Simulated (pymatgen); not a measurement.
# MgZn₂ seen with X-rays and with neutrons

MgZn₂ in the cubic space group Fd3̄m; a = 7.284 Å (computed by DFT). Both patterns were computed from this one structure by kinematic theory, for Cu Kα₁ radiation (1.5406 Å) and neutrons of 2.41 Å (nuclear scattering alone). The axis d doesn’t depend on the wavelength, so lines of the same planes stand at the same place.

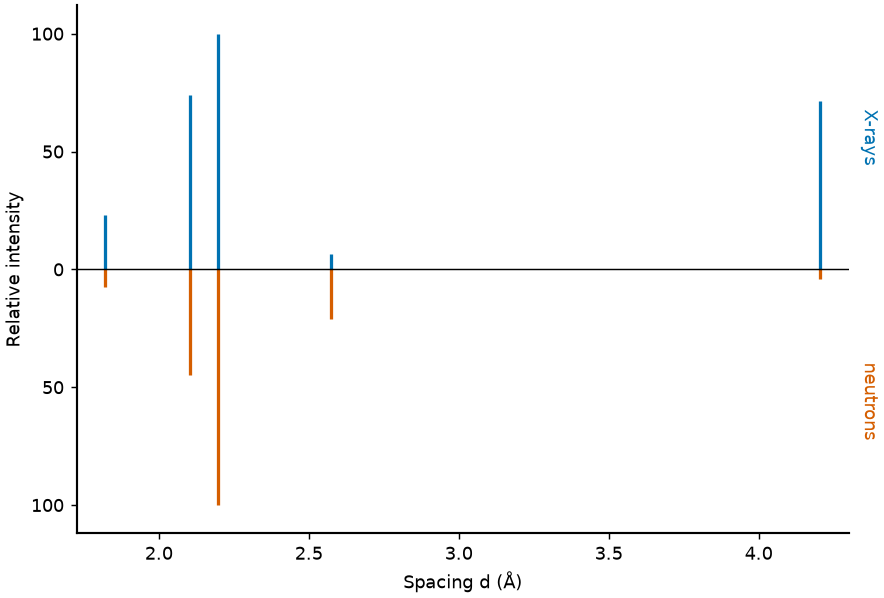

(311), at d = 2.196 Å, is the strongest line with both in the range shown. (111) goes from 72 % with X-rays to 4 % with neutrons. X-rays scatter from electrons, so Zn with 30 of them outweighs Mg with 12, and the atoms' scattering falls off towards small d. Neutrons scatter from nuclei, without such a fall-off, and with scattering lengths that have nothing to do with the number of electrons: 5.7 fm for Zn and 5.4 fm for Mg. The X-ray pattern was computed with B factors of 0.9 to 1.3 Å², the neutron pattern with the atoms at rest. Both patterns are scaled to their strongest line in the range shown; lines under about 1 % are missing. The run says nothing on whether this crystal structure is the stable one.

Measured cost of the runs behind these results (pymatgen, MgZn2), all on 1 thread of Intel Xeon 6975P-C (Granite Rapids), shared host:

| run | wall time |
| --- | --- |
| X-ray powder pattern | 2.7 s |
| neutron powder pattern | 3.4 s |
